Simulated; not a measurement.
## Charge state 0 of V_S (site 1) in SrAl2S4 (Cccm)

One charge state (0) of a vacancy in SrAl2S4 (Cccm), run in a cell of 56 host atoms with 1 S taken out.

Main program and level: unnamed code; plane-wave PAW DFT, PBEsol; relaxation and single points of a defect supercell.

## Step 1: The starting structure

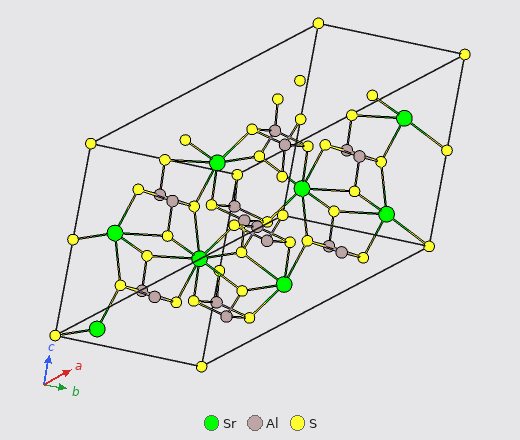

Start, viewed from a free direction; strontium green, aluminium light grey, sulfur yellow. Bonds to atoms that aren't drawn are left out. Some periodic images of atoms are drawn too.

The cell holds 55 atoms: 8 Sr, 16 Al and 31 S. Its edges and angles: a = 14.695 Å, b = 11.978 Å, c = 11.937 Å, α = 75.8°, β = 52.2°, γ = 52.0°. It derives from SrAl2S4 (space group Cccm). Nearest the centre at fractional (0.324, 0.676, 0.591): Al13 at 2.25 Å, Al10 at 2.29 Å, Sr6 at 3.07 Å, Sr2 at 3.07 Å, S29 at 3.27 Å, S28 at 3.42 Å, S30 at 3.63 Å, Al12 at 3.71 Å.

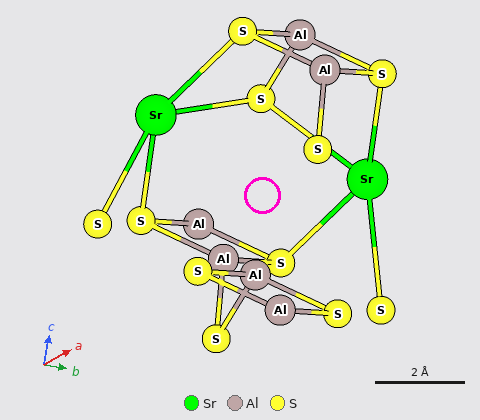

The atoms within 5 Å of the centre. A ring marks the centre wherever it is empty.

The host's dielectric constants go in as inputs: (5.15, 4.65, 4.64) for the electrons alone, (9.32, 8.46, 7.92) with the ions, from a response run on this crystal (DFPT, PBEsol) at that run's own cell.

The cell's shortest repeat is 11.8 Å.

## Step 2: Geometry, PBEsol

Each atom starts 0.05 Å or so off its site in a random direction: a symmetric start keeps its symmetry, and would miss off-centre moves and Jahn–Teller distortions. Forces are taken at one point at (¼, ¼, ¼).

Contents of q0.relax/input.yaml:

```yaml
crystal:
  lattice:
    - [0.0, 10.36681709, 10.41477452]
    - [5.91708563, 0.0, 10.41477452]
    - [5.91708563, 10.36681709, 0.0]
  atoms:
    - { symbol: Sr, position: [0.375, 0.875, 0.125] }
    - { symbol: Sr, position: [0.375, 0.875, 0.625] }
    - { symbol: Sr, position: [0.875, 0.375, 0.125] }
    - { symbol: Sr, position: [0.875, 0.375, 0.625] }
    - { symbol: Sr, position: [0.125, 0.625, 0.375] }
    - { symbol: Sr, position: [0.125, 0.625, 0.875] }
    - { symbol: Sr, position: [0.625, 0.125, 0.375] }
    - { symbol: Sr, position: [0.625, 0.125, 0.875] }
    - { symbol: Al, position: [0.11860939, 0.88139061, 0.11981368] }
    - { symbol: Al, position: [0.11860939, 0.88139061, 0.61981368] }
    - { symbol: Al, position: [0.61860939, 0.38139061, 0.11981368] }
    - { symbol: Al, position: [0.61860939, 0.38139061, 0.61981368] }
    - { symbol: Al, position: [0.38139061, 0.61860939, 0.38018632] }
    - { symbol: Al, position: [0.38139061, 0.61860939, 0.88018632] }
    - { symbol: Al, position: [0.88139061, 0.11860939, 0.38018632] }
    - { symbol: Al, position: [0.88139061, 0.11860939, 0.88018632] }
    - { symbol: Al, position: [0.36981368, 0.13018632, 0.36860939] }
    - { symbol: Al, position: [0.36981368, 0.13018632, 0.86860939] }
    - { symbol: Al, position: [0.86981368, 0.63018632, 0.36860939] }
    - { symbol: Al, position: [0.86981368, 0.63018632, 0.86860939] }
    - { symbol: Al, position: [0.13018632, 0.36981368, 0.13139061] }
    - { symbol: Al, position: [0.13018632, 0.36981368, 0.63139061] }
    - { symbol: Al, position: [0.63018632, 0.86981368, 0.13139061] }
    - { symbol: Al, position: [0.63018632, 0.86981368, 0.63139061] }
    - { symbol: S, position: [0.32363615, 0.67636385, 0.09106717] }
    - { symbol: S, position: [0.32363615, 0.67636385, 0.59106717] }
    - { symbol: S, position: [0.82363615, 0.17636385, 0.09106717] }
    - { symbol: S, position: [0.82363615, 0.17636385, 0.59106717] }
    - { symbol: S, position: [0.17636385, 0.82363615, 0.40893283] }
    - { symbol: S, position: [0.17636385, 0.82363615, 0.90893283] }
    - { symbol: S, position: [0.67636385, 0.32363615, 0.40893283] }
    - { symbol: S, position: [0.67636385, 0.32363615, 0.90893283] }
    - { symbol: S, position: [0.34106717, 0.15893283, 0.07363615] }
    - { symbol: S, position: [0.34106717, 0.15893283, 0.57363615] }
    - { symbol: S, position: [0.84106717, 0.65893283, 0.07363615] }
    - { symbol: S, position: [0.84106717, 0.65893283, 0.57363615] }
    - { symbol: S, position: [0.15893283, 0.34106717, 0.42636385] }
    - { symbol: S, position: [0.15893283, 0.34106717, 0.92636385] }
    - { symbol: S, position: [0.65893283, 0.84106717, 0.42636385] }
    - { symbol: S, position: [0.65893283, 0.84106717, 0.92636385] }
    - { symbol: S, position: [0.41743096, 0.91743096, 0.33256904] }
    - { symbol: S, position: [0.41743096, 0.91743096, 0.83256904] }
    - { symbol: S, position: [0.91743096, 0.41743096, 0.33256904] }
    - { symbol: S, position: [0.91743096, 0.41743096, 0.83256904] }
    - { symbol: S, position: [0.08256904, 0.08256904, 0.16743096] }
    - { symbol: S, position: [0.08256904, 0.08256904, 0.66743096] }
    - { symbol: S, position: [0.58256904, 0.58256904, 0.16743096] }
    - { symbol: S, position: [0.58256904, 0.58256904, 0.66743096] }
    - { symbol: S, position: [0.08256904, 0.58256904, 0.16743096] }
    - { symbol: S, position: [0.08256904, 0.58256904, 0.66743096] }
    - { symbol: S, position: [0.58256904, 0.08256904, 0.16743096] }
    - { symbol: S, position: [0.58256904, 0.08256904, 0.66743096] }
    - { symbol: S, position: [0.41743096, 0.41743096, 0.33256904] }
    - { symbol: S, position: [0.41743096, 0.41743096, 0.83256904] }
    - { symbol: S, position: [0.91743096, 0.91743096, 0.33256904] }
    - { symbol: S, position: [0.91743096, 0.91743096, 0.83256904] }
  supercell: [1, 1, 1]
  defects: [{ vacancy: 25 }]
basis:
  ecutwfc: 420
  xc_grid: 2
hamiltonian:
  xc: pbesol
kpoints:
  mp_grid: { grid: [1, 1, 1], shift: [0.25, 0.25, 0.25] }
scf:
  occupations: { method: fixed }
  max_iter: 100
output:
  forces: true
  charged_corrections: { epsilon: [5.15, 4.65, 4.64], static_epsilon: [9.32, 8.46, 7.92] }
relax:
  f_tol: 0.02
  max_steps: 80
  random_displacement: { amplitude: 0.05, seed: 2541 }
checkpoint:
  write: "../q0.relax.run"
  compress: false
  write_wavefunctions: true
  write_every: 100000
```

Launch:

```sh
> dft run input.yaml --threads 4 --pin off --max-ram 7536MiB --backend cpu --events-out ev --progress --plain --runs-dir out
```

Numbers of over 12 decimals in the logs are rounded to 6 here.

The log of the run:

```text
[... repeated set-up lines and file paths are left out, and long positions are rounded to six places ...]
Engine: dft, aarch64-unknown-linux-gnu
Pseudopotentials: kind: paw
Pseudopotential: Sr, paw, valence charge 10, recommended cutoff 420 eV (normal), Sr.paw
Pseudopotential: Al, paw, valence charge 3, recommended cutoff 420 eV (normal), Al.paw
Pseudopotential: S, paw, valence charge 6, recommended cutoff 420 eV (normal), S.paw
Functional definition: PBEsol
  exchange = pbesol_x
  correlation = pbesol_c
Crystal: 55 atoms, lattice volume = 1277.713 Å³
Basis set: ecut = 420 eV, 24919 PW (Γ), exchange–correlation on 200×162×160 points (8 copies of the dense FFT grid, shifted against one another)
Bands: 212, of which v1, the nominal top of the filled ones, is band 157 counted from 1 (156 counted from 0)
Symmetry: 1 space group operations
k-points: 1
Non-local potential: Sr, projectors of the file, l = 0: 3, l = 1: 2, l = 2: 2
Non-local potential: Al, projectors of the file, l = 0: 2, l = 1: 2, l = 2: 1
Non-local potential: S, projectors of the file, l = 0: 2, l = 1: 2, l = 2: 2
PAW form: soft (Blöchl's): semilocal exchange-correlation on the pseudo side does not see the compensation charge
PAW frozen core: Sr, regenerated for the run's functional, and the local potential with it (the file was generated under x = pbe(κ = 0.804, μ = 0.219515), c = pbe(β = 0.066725))
PAW frozen core: Al, regenerated for the run's functional, and the local potential with it (the file was generated under x = pbe(κ = 0.804, μ = 0.219515), c = pbe(β = 0.066725))
PAW frozen core: S, regenerated for the run's functional, and the local potential with it (the file was generated under x = pbe(κ = 0.804, μ = 0.219515), c = pbe(β = 0.066725))
PAW one-centre angular grid: Sr, 110 points (default); XC on 64 Gauss nodes
PAW one-centre angular grid: Al, 110 points (default); XC on 64 Gauss nodes
PAW one-centre angular grid: S, 110 points (default); XC on 64 Gauss nodes
Initial density: superposition of atomic densities (neutral atoms: chi_scale 0, normalization atom), corrected by the library's trained network
Initial wavefunctions: pseudopotential atomic-orbital guess
Functional: x = pbesol(κ = 0.804, μ = 0.123457), c = pbesol(β = 0.046)
SCF iter   1: F=—  HF=-63840.464405 eV  |F-HF|=—  |Δ(HF+E_count)|=         —  Δρ=3.76e-3  dr2=3.68e-1  ethr=1.77e-3  ⟨swp⟩=9.0  Hψ=727  notcnv=0  defer=52
preconditioner: auto → Resta (q_TF=auto, 2.159 Å⁻¹)  ε∞=3.4  [insulator: Δε(μ)=1.986 eV  Ē_g=11.499 eV  n_scr=192 (ndim 8)  ℏωp=17.9 eV  f_vac=0.036  ε∞_Penn≈3.4]
SCF iter   2: F=—  HF=-63840.388236 eV  |F-HF|=—  |Δ(HF+E_count)|=   7.62e-2  Δρ=1.58e-3  dr2=6.07e-2  ethr=1.17e-4  ⟨swp⟩=3.0  Hψ=317  notcnv=0  defer=53
SCF iter   3: F=—  HF=-63840.377364 eV  |F-HF|=—  |Δ(HF+E_count)|=   1.09e-2  Δρ=4.56e-4  dr2=4.19e-3  ethr=1.93e-5  ⟨swp⟩=4.0  Hψ=247  notcnv=0  defer=53
SCF iter   4: F=—  HF=-63840.378550 eV  |F-HF|=—  |Δ(HF+E_count)|=   1.19e-3  Δρ=1.14e-4  dr2=3.88e-4  ethr=1.33e-6  ⟨swp⟩=3.0  Hψ=362  notcnv=0  defer=53
SCF iter   5: F=—  HF=-63840.378569 eV  |F-HF|=—  |Δ(HF+E_count)|=   1.89e-5  Δρ=3.88e-5  dr2=3.92e-5  ethr=1.24e-7  ⟨swp⟩=2.0  Hψ=251  notcnv=0  defer=53
SCF iter   6: F=-63840.378586 eV  HF=-63840.378584 eV  |F-HF|=1.38e-6  |Δ(HF+E_count)|=   1.54e-5  Δρ=1.10e-5  dr2=3.52e-6  ethr=3.18e-9  ⟨swp⟩=5.0  Hψ=685  notcnv=0
SCF 1 converged in 6 iterations: F = -63840.378586 eV  dr2 = 3.52e-6
  greatest PAW one-centre occupation: 0.986 electrons in one spin orbital (limit 2), on the Sr atom at site 6 (counted from 0), in its partial waves of l = 0
relax step   1: F+E_penalty+E_count = -63840.37858550 eV  Δ(F+E_penalty+E_count) = +0.000e0 eV  max|allowed force component| = 1.537e0 eV/Å  Δτ_max = 0.0000 Å  (6 SCF iters, dr2 threshold 1.00e-5 eV, accepted)
[... the SCF cycles and remarks between the steps are left out from here to the last step ...]
relax step   2: F+E_penalty+E_count = -63841.16144256 eV  Δ(F+E_penalty+E_count) = -7.829e-1 eV  max|allowed force component| = 5.733e-1 eV/Å  Δτ_max = 0.1947 Å  (5 SCF iters, dr2 threshold 1.00e-4 eV, accepted)
relax step   3: F+E_penalty+E_count = -63841.07949084 eV  Δ(F+E_penalty+E_count) = +8.195e-2 eV  max|allowed force component| = 4.930e-1 eV/Å  Δτ_max = 0.1833 Å  (6 SCF iters, dr2 threshold 2.05e-5 eV, rejected (line search))
relax step   4: F+E_penalty+E_count = -63841.30125262 eV  Δ(F+E_penalty+E_count) = -1.398e-1 eV  max|allowed force component| = 6.410e-2 eV/Å  Δτ_max = 0.0876 Å  (8 SCF iters, accepted)
relax step   5: F+E_penalty+E_count = -63841.30655208 eV  Δ(F+E_penalty+E_count) = -5.299e-3 eV  max|allowed force component| = 3.647e-2 eV/Å  Δτ_max = 0.0348 Å  (7 SCF iters, accepted)
SCF iter   1: F=—  HF=-63841.306646 eV  |F-HF|=—  |Δ(HF+E_count)|=         —  Δρ=2.87e-4  dr2=9.66e-4  ethr=3.20e-6  ⟨swp⟩=5.0  Hψ=398  notcnv=0  defer=53
SCF iter   2: F=—  HF=-63841.306494 eV  |F-HF|=—  |Δ(HF+E_count)|=   1.52e-4  Δρ=1.54e-4  dr2=2.48e-4  ethr=3.08e-7  ⟨swp⟩=1.0  Hψ=220  notcnv=0  defer=53
SCF iter   3: F=—  HF=-63841.306443 eV  |F-HF|=—  |Δ(HF+E_count)|=   5.15e-5  Δρ=2.60e-5  dr2=1.14e-5  ethr=7.89e-8  ⟨swp⟩=2.0  Hψ=298  notcnv=0  defer=50
SCF iter   4: F=—  HF=-63841.307463 eV  |F-HF|=—  |Δ(HF+E_count)|=   1.02e-3  Δρ=6.79e-6  dr2=8.53e-7  ethr=3.62e-9  ⟨swp⟩=2.0  Hψ=311  notcnv=0  defer=47
SCF iter   5: F=-63841.307463 eV  HF=-63841.307463 eV  |F-HF|=2.73e-9  |Δ(HF+E_count)|=   1.74e-7  Δρ=1.95e-6  dr2=8.94e-8  ethr=3.18e-11  ⟨swp⟩=5.0  Hψ=758  notcnv=0
SCF 6 converged in 5 iterations: F = -63841.307463 eV  dr2 = 8.94e-8
relax step   6: F+E_penalty+E_count = -63841.30746269 eV  Δ(F+E_penalty+E_count) = -9.106e-4 eV  max|allowed force component| = 1.602e-2 eV/Å  Δτ_max = 0.0072 Å  (5 SCF iters, accepted)
NSCF: frozen V_eff on 1 k-points
the band table was solved once a step of the walk had ended and its energy, with any forces and stress, was formed, with the checks that follow a solve (1187 applications of the Hamiltonian). They found nothing against the state; [...]
SCF converged after 5 iterations
Free energy (F): -63841.307463 eV
Harris-Foulkes:  -63841.307463 eV  (|F-HF|=2.73e-9)
Internal energy: -63841.307463 eV  (E = F + TS)
E sigma→0 (E₀):  -63841.307463 eV
Fermi energy:    5.257389 eV
--- Per-component energies (eV) ---
  E_band       = -1021.110288
  E_kinetic    = 5668.623314
  E_local      = -10404.606140  (includes V_loc(G=0)·N_el)
  E_nonlocal   = 2673.412872
  E_hartree    = 3039.311260
  E_xc         = -5001.286026
  E_vxc        = -4490.346520  (∫ρ·V_xc dr)
  E_paw        = -46542.757670  (= ΣΔE_a)
  E_vpaw       = -546.817024  (= ΣTr[D̂ρ^β])
  E_aug_tail   = -0.000000  (compensation charges beyond the density's cutoff)
  E_ewald      = -13277.306504
  E_core_change = 3.301432  (= ΣΔE_core)
  E_smearing   = -0.000000  (= −TS)
  E_closure    = -0.000000  (closes the sum)
  Σ components = -63841.307463   (vs F -63841.307463, Δ=0.00e0)
--- Forces (eV/Å), atoms counted from 1 ---
  atom   1  Sr    -0.00563321    -0.00318332     0.00286856
  atom   2  Sr    -0.00054259     0.00122328     0.00381782
  [... 3 atoms left out ...]
  atom   6  Sr    -0.00223456    -0.00096333    -0.00262555
  [... 3 atoms left out ...]
  atom  10  Al    -0.00264663    -0.00257490    -0.00056615
  [... 1 atom left out ...]
  atom  12  Al    -0.00418966     0.00292806     0.00158848
  atom  13  Al     0.00250172     0.00864084    -0.00115921
  [... 14 atoms left out ...]
  atom  28  S      0.00176820     0.00139756     0.00081906
  atom  29  S     -0.00270923     0.00027229     0.00071830
  atom  30  S      0.00024341     0.00350238    -0.00055236
  [... 14 atoms left out ...]
  atom  45  S     -0.00269967    -0.00180122     0.00362233
  [... 9 atoms left out ...]
  atom  55  S     -0.00329009    -0.00157950    -0.00453686
  max |Σ_I F_I| component: 3.40e-5 eV/Å
--- Band table (eV) ---
  k-point 0: bands = ["-29.3567", "-29.3537", "-29.2679", "-29.2639", [... 204 left out ...] "10.4359", "10.4739", "10.5335", "10.5957"]
--- Relaxed structure (6 steps of the walk, 5 accepted, 0 SCFs on fresh bases) ---
  F+E_penalty+E_count = -63841.30746269 eV   max|allowed force component| = 1.602e-2 eV/Å
  atoms:
    - { symbol: Sr, position: [0.374417, 0.872677, 0.126813] }
    - { symbol: Sr, position: [0.373060, 0.880618, 0.625486] }
    [... 3 atoms left out ...]
    - { symbol: Sr, position: [0.119915, 0.627143, 0.879168] }
    [... 3 atoms left out ...]
    - { symbol: Al, position: [0.131529, 0.868389, 0.611394] }
    [... 1 atom left out ...]
    - { symbol: Al, position: [0.621565, 0.378611, 0.616123] }
    - { symbol: Al, position: [0.366398, 0.634584, 0.403572] }
    [... 14 atoms left out ...]
    - { symbol: S, position: [0.168574, 0.831980, 0.404966] }
    - { symbol: S, position: [0.179383, 0.821122, 0.900894] }
    - { symbol: S, position: [0.678353, 0.322133, 0.406231] }
    [... 14 atoms left out ...]
    - { symbol: S, position: [0.086516, 0.076583, 0.664831] }
    [... 9 atoms left out ...]
    - { symbol: S, position: [0.923377, 0.913678, 0.829097] }
```

Run time: 65 s. Hardware: 4 threads of Arm Neoverse V1, shared host; peak memory 1.8 GiB.

The steps of the relaxation:

```
step  energy less that of the first step (eV)  largest force component (eV/Å)
   1                                   0.0000                          1.5375
   2                                  -0.7829                          0.5733
   3                                  -0.7009                          0.4930
   4                                  -0.9227                          0.0641
   5                                  -0.9280                          0.0365
   6                                  -0.9289                          0.0160
```

Relaxation step 3 was tried and not accepted.

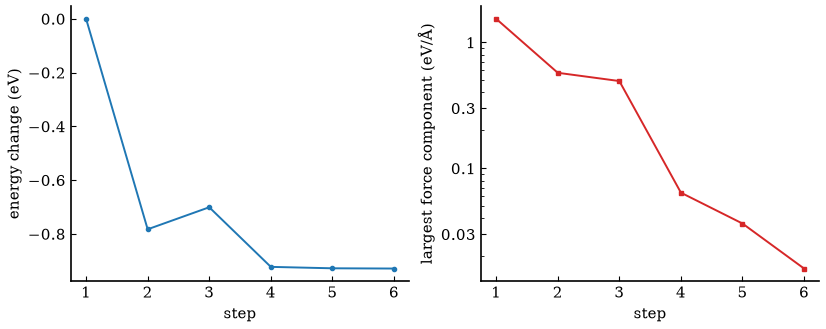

Energy and largest force along the relaxation.

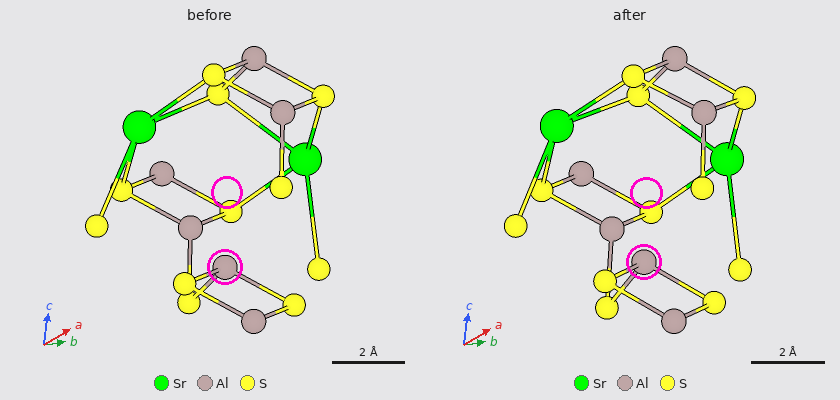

Before and after: the atoms that start within 5 Å of the centre. Al13, which moves most, is ringed if it is among them. A ring with no atom in it marks the empty centre.

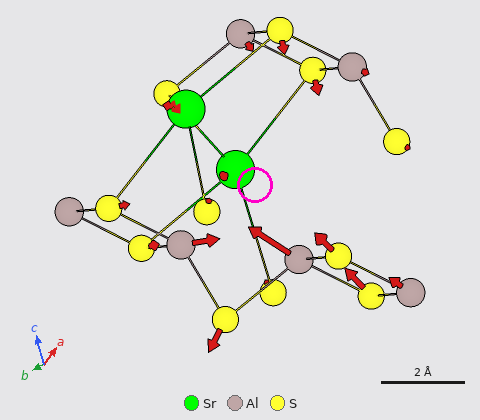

Displacements in the relaxation from the typed sites near the centre, exaggerated, the mean shift taken out; the longest in the cell stands for 0.25 Å. A ring marks the centre wherever it is empty.

The atoms that moved most (Å, from the sites as typed, ahead of the random displacement, the mean shift of all atoms taken out):

```
atom      dx      dy      dz  length
Al13   0.233   0.087   0.006   0.249
 S52   0.117   0.072   0.036   0.142
Al10  -0.127   0.047  -0.005   0.135
 S46   0.109   0.070  -0.027   0.132
 S28   0.026  -0.122   0.001   0.125
Al11   0.075   0.031   0.002   0.081
 S29  -0.062  -0.052   0.001   0.081
 S47  -0.039  -0.070  -0.002   0.080
```

The largest force component ends at 0.0160 eV/Å, within the tolerance of 0.02 eV/Å. The energy fell by 0.93 eV, counted from the randomly displaced start.

Neighbours of the ideal centre at the end:

```csv
atom,distance (Å)
Al13,2.023
Al10,2.179
Sr6,3.115
Sr2,3.119
S29,3.191
S28,3.541
S30,3.644
S45,3.690
S55,3.690
Al12,3.717
```

[end of part 1 of 2]

[Logs are printed without paths, hosts, clocks, repeated set-up lines and the standing remarks that a program may print on its own settings, such as how far it seeks lower states.]

[Hosts, paths, dates, database ids (printed as entryN), source tags and the programs' standing remarks are cut or masked in the printed files.]

[A defect's name tells the site on which it was built; relaxed atoms can leave that site.]

[For some hosts the program warned that the k-mesh of the response run may be too coarse for force constants and the static dielectric constant; such warnings are not shown here.]
